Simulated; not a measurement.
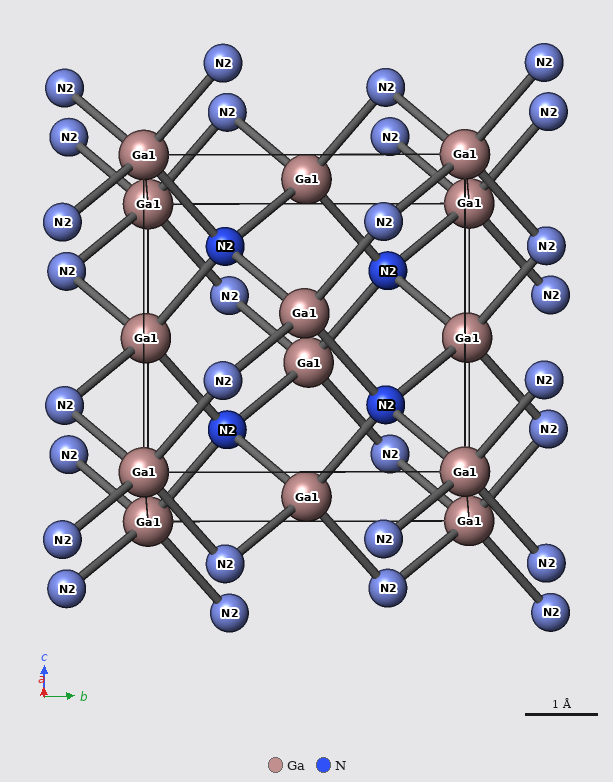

Fig. 1: The structure as given in the input (ball-and-stick view of the cell 4 times as large as that of the calculation, set on its symmetry axes, seen at an oblique angle; neighbours outside the cell are drawn fainter; atoms are numbered from 1 in the order of the input). An atom can appear more than once, as a periodic image. Near neighbours in the periodic cell (some may lie outside the picture): Ga has 4 N at 1.95 Å; N has 4 Ga at 1.95 Å.

**Run report: GaN, geometry relaxation (part 1 of 2)**

- system: GaN (F-43m, 2 atoms in the cell)
- method: DFT, PBE, plane waves, PAW, PAW set soft_1, no spin polarisation

The structure derives from a Materials Project entry. Some settings of this run were made unusual or wrong on purpose. Figures and captions count atoms from 1; the log counts them from 0 in places.

The program's output:
```
The last accepted step is kept in [file] (removed where the run ends without a failure and the disk answers)
Engine: dft, aarch64-unknown-linux-gnu
Pseudopotentials: kind: paw
Pseudopotential: Ga, paw, valence charge 13, recommended cutoff 420 eV (normal), [file]
Pseudopotential: N, paw, valence charge 5, recommended cutoff 420 eV (normal), [file]
Functional definition: PBE
  parameter kappa = 0.804
  parameter beta = 0.06672455060314922
  exchange = pbe_x(kappa = kappa, mu = beta*pi^2/3)
  correlation = pbe_c(beta = beta)
Crystal: 2 atoms, lattice volume = 22.888 Å³
Basis set: ecut = 420 eV, 459 PW (Γ), exchange–correlation on 48×48×48 points (8 copies of the dense FFT grid, shifted against one another)
Bands: 13, of which v1, the nominal top of the filled ones, is band 9 counted from 1 (8 counted from 0)
Symmetry: 24 space group operations
Space group: F-43m (ITA 216), of the structure as read, at distance tolerance 2.8e-5 Å
k-points: 47 of 1000 (time reversal used)
Non-local potential: Ga, projectors of the file, l = 0: 2, l = 1: 2, l = 2: 3, l = 3: 1
Non-local potential: N, projectors of the file, l = 0: 2, l = 1: 2, l = 2: 1
PAW form: soft (Blöchl's): semilocal exchange-correlation on the pseudo side does not see the compensation charge
PAW one-centre angular grid: Ga, 590 points (default); XC on 64 Gauss nodes
PAW one-centre angular grid: N, 110 points (default); XC on 64 Gauss nodes
Initial density: superposition of atomic densities (chi_scale 0.1, normalization cell, long waves kept (reshape's long-wave potential 0.00 eV rms))
Initial wavefunctions: pseudopotential atomic-orbital guess
Functional: x = pbe(κ = 0.804, μ = 0.2195149727645171), c = pbe(β = 0.06672455060314922)
SCF iter   1: F=—  HF=-4168.581876 eV  |F-HF|=—  |Δ(HF+E_count)|=         —  Δρ=1.12e-1  dr2=2.52e0  ethr=3.10e-3  ⟨swp⟩=4.8  Hψ=3134  notcnv=0
preconditioner: auto → none  [insulator: Δε(μ)=2.563 eV  Ē_g=19.105 eV  σ=0.020 eV  W_gap=1.00  n_scr=8 (ndim 8)  ℏωp=32.9 eV  f_vac=0.000  D(μ)=0.00/eV (n_scr^D=0)  ε∞_Penn≈4.0]
SCF iter   2: F=—  HF=-4167.982814 eV  |F-HF|=—  |Δ(HF+E_count)|=   5.99e-1  Δρ=4.32e-2  dr2=3.63e-1  ethr=3.10e-3  ⟨swp⟩=2.7  Hψ=1515  notcnv=0
SCF iter   3: F=—  HF=-4167.910075 eV  |F-HF|=—  |Δ(HF+E_count)|=   7.27e-2  Δρ=1.18e-2  dr2=1.32e-2  ethr=2.01e-3  ⟨swp⟩=2.6  Hψ=1083  notcnv=0
SCF iter   4: F=—  HF=-4167.903154 eV  |F-HF|=—  |Δ(HF+E_count)|=   6.92e-3  Δρ=2.12e-3  dr2=5.15e-4  ethr=7.31e-5  ⟨swp⟩=2.0  Hψ=1297  notcnv=0
SCF iter   5: F=—  HF=-4167.902995 eV  |F-HF|=—  |Δ(HF+E_count)|=   1.59e-4  Δρ=3.58e-4  dr2=1.26e-5  ethr=2.86e-6  ⟨swp⟩=2.0  Hψ=1216  notcnv=0
SCF iter   6: F=—  HF=-4167.903009 eV  |F-HF|=—  |Δ(HF+E_count)|=   1.34e-5  Δρ=2.39e-5  dr2=7.54e-8  ethr=5.56e-10  ⟨swp⟩=4.3  Hψ=3490  notcnv=0
SCF iter   7: F=-4167.903009 eV  HF=-4167.903009 eV  |F-HF|=3.72e-10  |Δ(HF+E_count)|=   1.08e-7  Δρ=1.80e-6  dr2=5.98e-10  ethr=4.19e-10  ⟨swp⟩=2.1  Hψ=2238  notcnv=0
SCF 1 converged in 7 iterations: F = -4167.903009 eV  dr2 = 5.98e-10
  greatest PAW one-centre occupation: 0.995 electrons in one spin orbital (limit 2), on the Ga atom at site 0 (counted from 0), in its partial waves of l = 2
relax step   1: F+E_penalty+E_count = -4167.90300878 eV  Δ(F+E_penalty+E_count) = +0.000e0 eV  max|allowed force component| = 2.776e-17 eV/Å  Δτ_max = 0.0000 Å  P = +5.058 GPa  Ω = 22.888 Å³  (7 SCF iters, dr2 threshold 1.00e-7 eV, accepted)
Crystal: 2 atoms, lattice volume = 23.255 Å³
Initial density: handed on by an earlier stage of this run
Initial wavefunctions: those handed on with the density
iter 1 solved again at ethr=1.32e-5 eV; its pass at ethr=3.10e-3 eV (dr2=2.37e-3 eV) is discarded
SCF iter   1: F=—  HF=-4167.911025 eV  |F-HF|=—  |Δ(HF+E_count)|=         —  Δρ=3.10e-3  dr2=2.41e-3  ethr=1.32e-5  ⟨swp⟩=2.0  Hψ=3782  notcnv=0
preconditioner: auto → none  [insulator: Δε(μ)=1.594 eV  Ē_g=18.625 eV  σ=0.020 eV  W_gap=1.00  n_scr=8 (ndim 8)  ℏωp=32.7 eV  f_vac=0.003  D(μ)=0.00/eV (n_scr^D=0)  ε∞_Penn≈4.1]
SCF iter   2: F=—  HF=-4167.910484 eV  |F-HF|=—  |Δ(HF+E_count)|=   5.41e-4  Δρ=1.08e-3  dr2=3.42e-4  ethr=1.32e-5  ⟨swp⟩=2.7  Hψ=1038  notcnv=0
SCF iter   3: F=—  HF=-4167.910425 eV  |F-HF|=—  |Δ(HF+E_count)|=   5.87e-5  Δρ=3.12e-4  dr2=1.13e-5  ethr=1.90e-6  ⟨swp⟩=2.8  Hψ=997  notcnv=0
SCF iter   4: F=—  HF=-4167.910418 eV  |F-HF|=—  |Δ(HF+E_count)|=   6.67e-6  Δρ=9.51e-5  dr2=9.59e-7  ethr=6.29e-8  ⟨swp⟩=2.1  Hψ=945  notcnv=0
iter 5 did not close the SCF: its close was put off for the readings that it lacked (scf_convergence_deferred on its scf_iter line)
SCF iter   5: F=-4167.910419 eV  HF=-4167.910419 eV  |F-HF|=3.15e-9  |Δ(HF+E_count)|=   7.52e-7  Δρ=7.45e-6  dr2=8.27e-9  ethr=5.33e-9  ⟨swp⟩=2.2  Hψ=817  notcnv=0
SCF iter   6: F=-4167.910419 eV  HF=-4167.910419 eV  |F-HF|=2.37e-10  |Δ(HF+E_count)|=   9.53e-9  Δρ=1.09e-6  dr2=1.41e-10  ethr=4.60e-11  ⟨swp⟩=1.1  Hψ=1842  notcnv=0
SCF 2 converged in 6 iterations: F = -4167.910419 eV  dr2 = 1.41e-10
relax step   2: F+E_penalty+E_count = -4167.91041905 eV  Δ(F+E_penalty+E_count) = -7.410e-3 eV  max|allowed force component| = 3.932e-17 eV/Å  Δτ_max = 0.0000 Å  P = +2.031 GPa  Ω = 23.255 Å³  energy of the carried Pulay correction = -6.753e-4 eV  (6 SCF iters, dr2 threshold 2.00e-7 eV, accepted)
Crystal: 2 atoms, lattice volume = 23.509 Å³
iter 1 solved again at ethr=5.92e-6 eV; its pass at ethr=3.10e-3 eV (dr2=1.07e-3 eV) is discarded
SCF iter   1: F=—  HF=-4167.911888 eV  |F-HF|=—  |Δ(HF+E_count)|=         —  Δρ=2.07e-3  dr2=1.09e-3  ethr=5.92e-6  ⟨swp⟩=2.0  Hψ=3782  notcnv=0
preconditioner: auto → none  [insulator: Δε(μ)=1.532 eV  Ē_g=18.547 eV  σ=0.020 eV  W_gap=1.00  n_scr=8 (ndim 8)  ℏωp=32.5 eV  f_vac=0.003  D(μ)=0.00/eV (n_scr^D=0)  ε∞_Penn≈4.1]
SCF iter   2: F=—  HF=-4167.911644 eV  |F-HF|=—  |Δ(HF+E_count)|=   2.44e-4  Δρ=7.26e-4  dr2=1.56e-4  ethr=5.92e-6  ⟨swp⟩=2.0  Hψ=897  notcnv=0
SCF iter   3: F=—  HF=-4167.911622 eV  |F-HF|=—  |Δ(HF+E_count)|=   2.23e-5  Δρ=2.05e-4  dr2=4.91e-6  ethr=8.67e-7  ⟨swp⟩=2.8  Hψ=1000  notcnv=0
SCF iter   4: F=—  HF=-4167.911619 eV  |F-HF|=—  |Δ(HF+E_count)|=   3.17e-6  Δρ=6.32e-5  dr2=4.29e-7  ethr=2.73e-8  ⟨swp⟩=2.1  Hψ=957  notcnv=0
iter 5 did not close the SCF: its close was put off for the readings that it lacked (scf_convergence_deferred on its scf_iter line)
SCF iter   5: F=-4167.911619 eV  HF=-4167.911619 eV  |F-HF|=3.08e-9  |Δ(HF+E_count)|=   3.62e-7  Δρ=4.94e-6  dr2=3.99e-9  ethr=2.39e-9  ⟨swp⟩=2.6  Hψ=983  notcnv=0
SCF iter   6: F=-4167.911619 eV  HF=-4167.911619 eV  |F-HF|=1.46e-10  |Δ(HF+E_count)|=   5.28e-9  Δρ=7.40e-7  dr2=7.18e-11  ethr=2.21e-11  ⟨swp⟩=1.1  Hψ=1833  notcnv=0
SCF 3 converged in 6 iterations: F = -4167.911619 eV  dr2 = 7.18e-11
relax step   3: F+E_penalty+E_count = -4167.91161899 eV  Δ(F+E_penalty+E_count) = -1.200e-3 eV  max|allowed force component| = 2.255e-17 eV/Å  Δτ_max = 0.0000 Å  P = +0.086 GPa  Ω = 23.509 Å³  energy of the carried Pulay correction = -1.134e-3 eV  (6 SCF iters, dr2 threshold 2.00e-7 eV, accepted)
Crystal: 2 atoms, lattice volume = 23.520 Å³
iter 1 solved again at ethr=1.13e-8 eV; its pass at ethr=3.10e-3 eV (dr2=2.03e-6 eV) is discarded
SCF iter   1: F=—  HF=-4167.911600 eV  |F-HF|=—  |Δ(HF+E_count)|=         —  Δρ=9.08e-5  dr2=2.10e-6  ethr=1.13e-8  ⟨swp⟩=2.0  Hψ=3592  notcnv=0
preconditioner: auto → none  [insulator: Δε(μ)=1.544 eV  Ē_g=18.549 eV  σ=0.020 eV  W_gap=1.00  n_scr=8 (ndim 8)  ℏωp=32.5 eV  f_vac=0.002  D(μ)=0.00/eV (n_scr^D=0)  ε∞_Penn≈4.1]
SCF iter   2: F=—  HF=-4167.911602 eV  |F-HF|=—  |Δ(HF+E_count)|=   1.72e-6  Δρ=3.17e-5  dr2=2.98e-7  ethr=1.13e-8  ⟨swp⟩=2.0  Hψ=910  notcnv=0
iter 3 did not close the SCF: its close was put off for the readings that it lacked (scf_convergence_deferred on its scf_iter line)
SCF iter   3: F=-4167.911602 eV  HF=-4167.911602 eV  |F-HF|=1.78e-8  |Δ(HF+E_count)|=   4.93e-8  Δρ=9.24e-6  dr2=1.00e-8  ethr=1.66e-9  ⟨swp⟩=2.9  Hψ=1013  notcnv=0
iter 4 did not close the SCF: its close was put off for the readings that it lacked (scf_convergence_deferred on its scf_iter line)
SCF iter   4: F=-4167.911602 eV  HF=-4167.911602 eV  |F-HF|=6.48e-10  |Δ(HF+E_count)|=   6.52e-9  Δρ=2.80e-6  dr2=8.53e-10  ethr=5.57e-11  ⟨swp⟩=2.1  Hψ=948  notcnv=0
iter 5 did not close the SCF: its close was put off for the readings that it lacked (scf_convergence_deferred on its scf_iter line)
SCF iter   5: F=-4167.911602 eV  HF=-4167.911602 eV  |F-HF|=1.82e-12  |Δ(HF+E_count)|=  7.62e-10  Δρ=2.16e-7  dr2=7.03e-12  ethr=4.74e-12  ⟨swp⟩=2.2  Hψ=808  notcnv=0
SCF iter   6: F=-4167.911602 eV  HF=-4167.911602 eV  |F-HF|=9.09e-13  |Δ(HF+E_count)|=  7.28e-12  Δρ=3.07e-8  dr2=1.16e-13  ethr=1.00e-12  ⟨swp⟩=1.5  Hψ=1484  notcnv=0
SCF 4 converged in 6 iterations: F = -4167.911602 eV  dr2 = 1.16e-13
relax step   4: F+E_penalty+E_count = -4167.91160174 eV  Δ(F+E_penalty+E_count) = +1.725e-5 eV  max|allowed force component| = 3.585e-17 eV/Å  Δτ_max = 0.0000 Å  P = +0.002 GPa  Ω = 23.520 Å³  energy of the carried Pulay correction = -1.155e-3 eV  (6 SCF iters, dr2 threshold 1.83e-8 eV, accepted)
Initial wavefunctions: pseudopotential atomic-orbital guess (no wavefunctions were taken with the density)
iter 1 solved again at ethr=5.62e-8 eV; its pass at ethr=3.10e-3 eV (dr2=1.01e-5 eV) is discarded
SCF iter   1: F=—  HF=-4167.911825 eV  |F-HF|=—  |Δ(HF+E_count)|=         —  Δρ=6.70e-4  dr2=2.96e-6  ethr=5.62e-8  ⟨swp⟩=3.2  Hψ=4820  notcnv=0
preconditioner: auto → none  [insulator: Δε(μ)=1.545 eV  Ē_g=18.550 eV  σ=0.020 eV  W_gap=1.00  n_scr=8 (ndim 8)  ℏωp=32.5 eV  f_vac=0.002  D(μ)=0.00/eV (n_scr^D=0)  ε∞_Penn≈4.1]
SCF iter   2: F=—  HF=-4167.912667 eV  |F-HF|=—  |Δ(HF+E_count)|=   8.42e-4  Δρ=3.36e-4  dr2=7.74e-7  ethr=1.64e-8  ⟨swp⟩=3.0  Hψ=1089  notcnv=0
SCF iter   3: F=—  HF=-4167.912942 eV  |F-HF|=—  |Δ(HF+E_count)|=   2.75e-4  Δρ=5.02e-5  dr2=3.73e-8  ethr=4.30e-9  ⟨swp⟩=2.9  Hψ=1074  notcnv=0
SCF iter   4: F=—  HF=-4167.912948 eV  |F-HF|=—  |Δ(HF+E_count)|=   5.87e-6  Δρ=7.15e-6  dr2=2.16e-9  ethr=2.07e-10  ⟨swp⟩=2.0  Hψ=1033  notcnv=0
SCF iter   5: F=—  HF=-4167.912948 eV  |F-HF|=—  |Δ(HF+E_count)|=   7.15e-8  Δρ=9.28e-7  dr2=5.82e-11  ethr=1.20e-11  ⟨swp⟩=2.1  Hψ=994  notcnv=0
SCF iter   6: F=-4167.912948 eV  HF=-4167.912948 eV  |F-HF|=4.55e-12  |Δ(HF+E_count)|=  6.58e-10  Δρ=8.66e-8  dr2=7.06e-13  ethr=1.00e-12  ⟨swp⟩=5.0  Hψ=2467  notcnv=0
SCF 5 converged in 6 iterations: F = -4167.912948 eV  dr2 = 7.06e-13
relax step   5: F+E_penalty+E_count = -4167.91294787 eV  Δ(F+E_penalty+E_count) = -1.346e-3 eV  max|allowed force component| = 3.585e-17 eV/Å  Δτ_max = 0.0000 Å  P = +0.081 GPa  Ω = 23.520 Å³  stress off target by 8.12e-2 GPa  SCF on the basis re-selected at this cell (its energy is not comparable with the rows above)  (6 SCF iters)
basis re-selected at this cell: Δ(F+E_penalty+E_count) = -1.346e-3 eV, ΔP = +0.080 GPa vs the last step (what re-selecting the basis moved, of the pressure what is left beyond the Pulay correction that the steps carried, after the strain that the cell walked since its last selection, with what the two solves' SCF thresholds leave and, on support functions, any second-order correction that the steps lacked; it is no measure of the basis error at this ecutwfc). This SCF's stress stands 8.12e-2 GPa from its target on what of the cell is left free (relax.cell.stress_tol is 5.00e-2 GPa) and its largest allowed force component is 3.59e-17 eV/Å (relax.f_tol is 5.00e-3 eV/Å): not within both, so this SCF does not close the relaxation
Crystal: 2 atoms, lattice volume = 23.531 Å³
iter 1 solved again at ethr=1.06e-8 eV; its pass at ethr=3.10e-3 eV (dr2=1.90e-6 eV) is discarded
```

A run of the calculation behind this (2 atoms in its input) took 10 s of wall time on one thread of Intel Xeon 6975P-C (Granite Rapids), with a peak memory of 0.36 GiB. The command was `dft run input.yaml --threads 1 --pin off --max-ram 3072MiB --backend cpu --events-out ev --progress --plain --runs-dir out`. The host was shared with other jobs. The program was a development build.
